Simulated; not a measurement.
**Al$_{2}$H$_{4}$S$_{2}$Cl$_{2}$: molecular dynamics (part 1 of 2)**

The run: molecular dynamics of Al$_{2}$H$_{4}$S$_{2}$Cl$_{2}$. Method and program: RKS revPBE/6-31G*.

The geometry comes from this level: PBE0-D4/def2-TZVP. Figures and captions count atoms from 1; the log counts them from 0 in places.

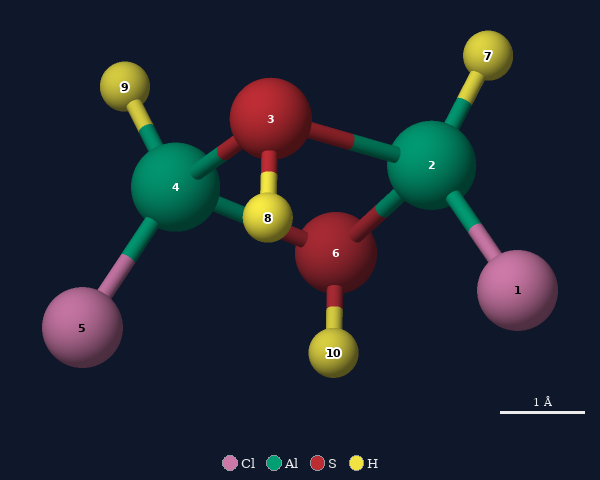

**Figure 1.** The structure as given in the input (ball-and-stick view, seen at a tilt; atoms are numbered from 1 in the order of the input). Sticks mark near contacts. Bond lengths as drawn: Al–Cl 2.11 Å, Al–H 1.57 Å, Al–S 2.36 Å and H–S 1.35 Å.

**Input**
```yaml
crystal:
  periodic: [false, false, false]
  atoms:
    - {symbol: Cl, position_ang: [0.767264, -1.300423, -2.622969]}
    - {symbol: Al, position_ang: [1.316683, -0.687614, -0.679663]}
    - {symbol: S, position_ang: [-0.291469, -1.548171, 0.817412]}
    - {symbol: Al, position_ang: [-0.740661, 0.729258, 1.241151]}
    - {symbol: Cl, position_ang: [-2.728263, 1.106897, 0.640601]}
    - {symbol: S, position_ang: [0.681992, 1.572622, -0.441919]}
    - {symbol: H, position_ang: [2.751171, -0.890853, -0.074412]}
    - {symbol: H, position_ang: [-1.244393, -1.649558, -0.128465]}
    - {symbol: H, position_ang: [-0.166670, 1.118652, 2.649803]}
    - {symbol: H, position_ang: [-0.262554, 1.498091, -1.398638]}
basis:
  gaussian: {orbitals: "6-31G*"}
hamiltonian: {xc: {name: revPBE}}
md: {timestep: 2 fs, n_steps: 20, ensemble: nve, temperature: 1500, initial_velocities: maxwell_boltzmann, seed: 326}
```

Launch command:
```bash
dft run in.yaml --threads 4 --pin off --events-out ev --progress --plain --max-ram 11315MiB
```

**What the program printed**
```
Functional definition: revPBE
  name "revPBE"
  cite "Zhang & Yang, Phys. Rev. Lett. 80, 890 (1998) doi:10.1103/PhysRevLett.80.890"
  cite "Perdew, Burke & Ernzerhof, Phys. Rev. Lett. 77, 3865 (1996) doi:10.1103/PhysRevLett.77.3865"
  parameter kappa = 1.245
  parameter beta = 0.06672455060314922
  exchange = pbe_x(kappa = kappa, mu = beta*pi^2/3)
  correlation = pbe_c(beta = beta)
1466 factors; their error is unknown
mean field evaluation 1: about -59965.8401 eV, gradient 2.5e1 eV
mean field evaluation 2: about -59965.9995 eV, gradient 2.6e1 eV
mean field evaluation 4: about -59967.8782 eV, gradient 1.2e0 eV
mean field evaluation 8: about -59967.8259 eV, gradient 1.5e-2 eV
mean field -59967.82588167 eV, -2203.7769534992 hartree, gradient 1.8e-5 eV, S^2 0.000000; 0 other end points of the search recorded, 0 dependent functions left out
the calculation of the forces begins
reference -59967.82594638 eV, -2203.7769558771 hartree; 48, 48 occupied and 74, 74 virtual orbitals, 1466 factors
md step     0: t =     0.00 fs  T =  1500.0 K  F+E_penalty+E_count = -59967.82588167 eV  E_kin = 1.551120 eV  conserved = -59966.27476169 eV  (25 SCF iters)
these checks for a lower state are left out or cut short: starts, cluster_reference, orbital_swaps, neighbouring_geometries, increment
1466 factors; their error is unknown
mean field evaluation 16: about -59967.6645 eV, gradient 3.3e0 eV
mean field -59967.66289495 eV, -2203.7709638477 hartree, gradient 1.2e-5 eV, S^2 0.000000; 0 other end points of the search recorded, 0 dependent functions left out
[... from here on the field's lines of each further geometry are left out, up to the last ...]
md step     1: t =     2.00 fs  T =  1365.8 K  F+E_penalty+E_count = -59967.66289495 eV  E_kin = 1.412323 eV  conserved = -59966.25057198 eV  (27 SCF iters)
md step     2: t =     4.00 fs  T =  1239.8 K  F+E_penalty+E_count = -59967.52613655 eV  E_kin = 1.282023 eV  conserved = -59966.24411315 eV  (27 SCF iters)
md step     3: t =     6.00 fs  T =  1196.8 K  F+E_penalty+E_count = -59967.50428343 eV  E_kin = 1.237542 eV  conserved = -59966.26674095 eV  (27 SCF iters)
md step     4: t =     8.00 fs  T =  1017.1 K  F+E_penalty+E_count = -59967.30821541 eV  E_kin = 1.051796 eV  conserved = -59966.25641918 eV  (27 SCF iters)
md step     5: t =    10.00 fs  T =   766.7 K  F+E_penalty+E_count = -59967.03682675 eV  E_kin = 0.792789 eV  conserved = -59966.24403767 eV  (27 SCF iters)
md step     6: t =    12.00 fs  T =   613.6 K  F+E_penalty+E_count = -59966.87447220 eV  E_kin = 0.634468 eV  conserved = -59966.24000417 eV  (27 SCF iters)
md step     7: t =    14.00 fs  T =   620.5 K  F+E_penalty+E_count = -59966.88684331 eV  E_kin = 0.641653 eV  conserved = -59966.24519049 eV  (27 SCF iters)
md step     8: t =    16.00 fs  T =   706.5 K  F+E_penalty+E_count = -59966.98993314 eV  E_kin = 0.730604 eV  conserved = -59966.25932882 eV  (27 SCF iters)
md step     9: t =    18.00 fs  T =   699.0 K  F+E_penalty+E_count = -59966.98679306 eV  E_kin = 0.722849 eV  conserved = -59966.26394451 eV  (28 SCF iters)
md step    10: t =    20.00 fs  T =   643.8 K  F+E_penalty+E_count = -59966.89547374 eV  E_kin = 0.665703 eV  conserved = -59966.22977109 eV  (27 SCF iters)
md step    11: t =    22.00 fs  T =   810.2 K  F+E_penalty+E_count = -59967.09743197 eV  E_kin = 0.837793 eV  conserved = -59966.25963913 eV  (27 SCF iters)
md step    12: t =    24.00 fs  T =   967.8 K  F+E_penalty+E_count = -59967.26955154 eV  E_kin = 1.000794 eV  conserved = -59966.26875749 eV  (27 SCF iters)
md step    13: t =    26.00 fs  T =   932.2 K  F+E_penalty+E_count = -59967.21897249 eV  E_kin = 0.963980 eV  conserved = -59966.25499235 eV  (27 SCF iters)
md step    14: t =    28.00 fs  T =   847.7 K  F+E_penalty+E_count = -59967.12207536 eV  E_kin = 0.876630 eV  conserved = -59966.24544566 eV  (27 SCF iters)
md step    15: t =    30.00 fs  T =   859.7 K  F+E_penalty+E_count = -59967.13152994 eV  E_kin = 0.888950 eV  conserved = -59966.24257986 eV  (27 SCF iters)
md step    16: t =    32.00 fs  T =  1002.2 K  F+E_penalty+E_count = -59967.28725954 eV  E_kin = 1.036314 eV  conserved = -59966.25094580 eV  (27 SCF iters)
md step    17: t =    34.00 fs  T =  1147.7 K  F+E_penalty+E_count = -59967.45468479 eV  E_kin = 1.186838 eV  conserved = -59966.26784635 eV  (27 SCF iters)
md step    18: t =    36.00 fs  T =  1086.6 K  F+E_penalty+E_count = -59967.39394654 eV  E_kin = 1.123613 eV  conserved = -59966.27033361 eV  (27 SCF iters)
md step    19: t =    38.00 fs  T =   889.7 K  F+E_penalty+E_count = -59967.15046791 eV  E_kin = 0.919974 eV  conserved = -59966.23049384 eV  (28 SCF iters)
the calculation of the forces begins
reference -59967.19136004 eV, -2203.7536352593 hartree; 48, 48 occupied and 74, 74 virtual orbitals, 1466 factors
1466 factors; their error is unknown
mean field evaluation 192: about -59967.1913 eV, gradient 7.3e-5 eV
mean field -59967.19129512 eV, -2203.7536328733 hartree, gradient 8.6e-6 eV, S^2 0.000000; 1 other end points of the search recorded, 0 dependent functions left out
the calculation of the forces begins
reference -59967.19136004 eV, -2203.7536352593 hartree; 48, 48 occupied and 74, 74 virtual orbitals, 1466 factors
md step    20: t =    40.00 fs  T =   903.1 K  F+E_penalty+E_count = -59967.19129512 eV  E_kin = 0.933862 eV  conserved = -59966.25743311 eV  (28 SCF iters)
```

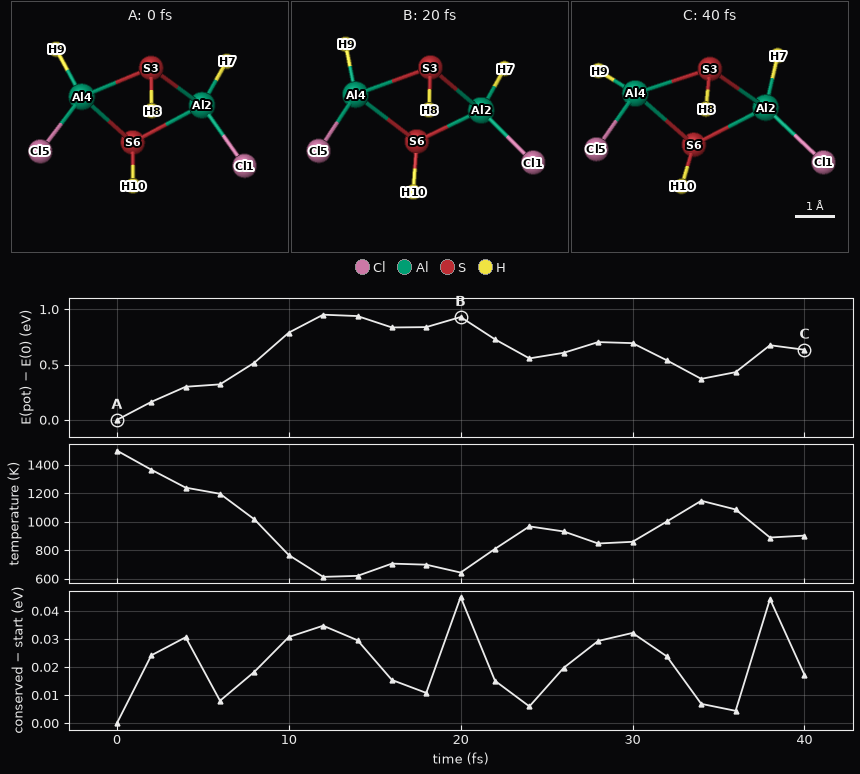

**Figure 2.** Frames of the molecular dynamics (ball-and-stick, seen at a tilt) above the curves, on which the letters mark them. The trajectory kept here has 21 frames over 40 fs. The temperature starts at 1500 K, ranges from 614 to 1500 K and averages 917 K over the second half. The potential energy ends 0.635 eV above its first value. The conserved quantity stays within 0.045 eV. After an unweighted best fit of the last frame on the first, the root-mean-square displacement is 0.31 Å, and H9 has moved furthest (0.52 Å).

```
Total energy: -59967.19136004 eV, -2203.7536352593 hartree
Atom 0 at     1.071936    -1.476927    -2.846194 Å, force    -0.041392     0.251772     0.690953 eV/Å
Atom 1 at     1.260884    -0.721911    -0.808131 Å, force     0.112824     0.175166     0.446117 eV/Å
Atom 2 at    -0.442941    -1.578607     0.819149 Å, force     0.495073     0.651187    -0.044362 eV/Å
Atom 3 at    -0.755349     0.861618     1.449999 Å, force    -0.852612    -1.187365    -2.668649 eV/Å
Atom 4 at    -2.831435     1.137617     0.831392 Å, force     0.288193    -0.091124     0.038003 eV/Å
Atom 5 at     0.698522     1.652724    -0.487907 Å, force    -0.916475    -0.759491    -0.027951 eV/Å
Atom 6 at     2.605602    -0.845493     0.129641 Å, force    -0.442026    -0.025165    -0.477650 eV/Å
Atom 7 at    -1.535682    -1.696524     0.012444 Å, force    -0.016480     0.214061     0.117531 eV/Å
Atom 8 at    -0.407383     1.827076     2.502720 Å, force     0.760159     0.759834     1.815749 eV/Å
Atom 9 at    -0.492858     1.713767    -1.199956 Å, force     0.612736     0.011126     0.110260 eV/Å
Dipole moment:     0.026358    -0.058459     0.219631 e Å
```

**Trajectory as extended XYZ (Å, eV, eV/Å), 21 frames, from step=0 to step=20**
```
10
Properties=species:S:1:pos:R:3:forces:R:3 step=0 time_fs=0.0 energy=-59967.82588 temperature=1500.0
Cl    0.7673   -1.3004   -2.6230   -0.1015  -0.1789  -0.5219
Al    1.3167   -0.6876   -0.6797    0.2188   0.0067   0.1856
S    -0.2915   -1.5482    0.8174    0.1178  -0.3294   0.3693
Al   -0.7407    0.7293    1.2412    0.1839   0.0306   0.2182
Cl   -2.7283    1.1069    0.6406   -0.5354   0.1199  -0.1167
S     0.6820    1.5726   -0.4419    0.3365   0.3715   0.0863
H     2.7512   -0.8909   -0.0744    0.2418  -0.0374   0.0942
H    -1.2444   -1.6496   -0.1285   -0.3076  -0.1289  -0.2344
H    -0.1667    1.1187    2.6498    0.0887   0.0680   0.2371
H    -0.2626    1.4981   -1.3986   -0.2430   0.0779  -0.3177
10
Properties=species:S:1:pos:R:3:forces:R:3 step=1 time_fs=2.0 energy=-59967.66290 temperature=1365.8
Cl    0.7852   -1.3069   -2.6253   -0.1734  -0.2257  -0.7435
Al    1.3064   -0.6675   -0.6982    0.6394  -0.3741   0.6682
S    -0.3019   -1.5565    0.8208    0.0824  -0.0890   0.1071
Al   -0.7413    0.7531    1.2588   -0.5833  -0.7049  -1.6812
Cl   -2.7341    1.1055    0.6482   -0.4557   0.1817  -0.0531
S     0.6870    1.5544   -0.4458   -0.1551   0.7338  -0.3681
H     2.7822   -0.8575   -0.0976   -0.1807   0.0086  -0.0466
H    -1.2707   -1.6206   -0.1200   -0.1893  -0.1689  -0.1579
H    -0.1542    0.9651    2.5773    0.8471   0.5739   2.0376
H    -0.2437    1.5334   -1.4557    0.1686   0.0647   0.2375
10
Properties=species:S:1:pos:R:3:forces:R:3 step=2 time_fs=4.0 energy=-59967.52614 temperature=1239.8
Cl    0.8030   -1.3136   -2.6285   -0.2332  -0.2679  -0.9349
Al    1.2970   -0.6480   -0.7157    0.9448  -0.7696   1.0361
S    -0.3121   -1.5648    0.8242   -0.1512   0.1118  -0.3196
Al   -0.7427    0.7759    1.2740   -0.6684  -0.9075  -1.8781
Cl   -2.7404    1.1042    0.6557   -0.3723   0.2414   0.0140
S     0.6918    1.5371   -0.4501   -0.4682   1.1626  -0.6298
H     2.8062   -0.8239   -0.1227   -0.4710   0.0301  -0.1268
H    -1.3042   -1.5981   -0.1175    0.1177  -0.2012   0.0913
H    -0.1093    0.8336    2.5829    0.9195   0.5891   2.1314
H    -0.2184    1.5712   -1.5037    0.3824   0.0112   0.6164
10
Properties=species:S:1:pos:R:3:forces:R:3 step=3 time_fs=6.0 energy=-59967.50428 temperature=1196.8
Cl    0.8205   -1.3206   -2.6326   -0.2819  -0.3006  -1.0805
Al    1.2890   -0.6296   -0.7317    1.0574  -1.1594   1.2419
S    -0.3226   -1.5731    0.8273   -0.2912   0.3147  -0.6027
Al   -0.7451    0.7975    1.2865    0.1509  -1.1196  -0.2996
Cl   -2.7471    1.1033    0.6632   -0.2986   0.2914   0.0704
S     0.6961    1.5212   -0.4551   -0.4429   1.5916  -0.4709
H     2.8123   -0.7890   -0.1525   -0.5399   0.0185  -0.1179
H    -1.3333   -1.5833   -0.1116    0.3181  -0.2355   0.2362
H    -0.0291    0.7246    2.6700    0.0900   0.6307   0.4481
H    -0.1784    1.6094   -1.5281    0.2380  -0.0318   0.5750
10
Properties=species:S:1:pos:R:3:forces:R:3 step=4 time_fs=8.0 energy=-59967.30821 temperature=1017.1
Cl    0.8377   -1.3279   -2.6380   -0.3197  -0.3223  -1.1735
Al    1.2825   -0.6128   -0.7460    0.9553  -1.5257   1.2810
S    -0.3334   -1.5810    0.8297   -0.1772   0.5089  -0.6022
Al   -0.7473    0.8174    1.2986    0.8091  -1.4657   0.8581
Cl   -2.7541    1.1026    0.6708   -0.2224   0.3264   0.1154
S     0.6998    1.5072   -0.4607   -0.1439   1.9471   0.0782
H     2.7976   -0.7535   -0.1869   -0.3727  -0.0226  -0.0208
H    -1.3501   -1.5776   -0.0966    0.2604  -0.2557   0.1505
H     0.0544    0.6398    2.7743   -0.5972   0.8195  -0.8219
H    -0.1294    1.6464   -1.5305   -0.1918  -0.0101   0.1353
10
Properties=species:S:1:pos:R:3:forces:R:3 step=5 time_fs=10.0 energy=-59967.03683 temperature=766.7
Cl    0.8545   -1.3356   -2.6446   -0.3445  -0.3328  -1.2150
Al    1.2773   -0.5982   -0.7585    0.6534  -1.8544   1.1777
S    -0.3445   -1.5882    0.8313    0.1541   0.6667  -0.3807
Al   -0.7483    0.8353    1.3119    1.0569  -1.7361   1.2536
Cl   -2.7614    1.1023    0.6786   -0.1300   0.3477   0.1571
S     0.7034    1.4955   -0.4663    0.1314   2.2234   0.6540
H     2.7687   -0.7189   -0.2221   -0.0067  -0.0810   0.1449
H    -1.3570   -1.5816   -0.0758   -0.0101  -0.2522  -0.1126
H     0.1151    0.5863    2.8471   -0.9068   0.9596  -1.3420
H    -0.0877    1.6830   -1.5277   -0.5977   0.0591  -0.3369
```

Run time: the run behind this (10 atoms in its input) needed 41 s of wall time on 4 threads of Arm Neoverse V2. The host was shared with other jobs. The program was a development build.
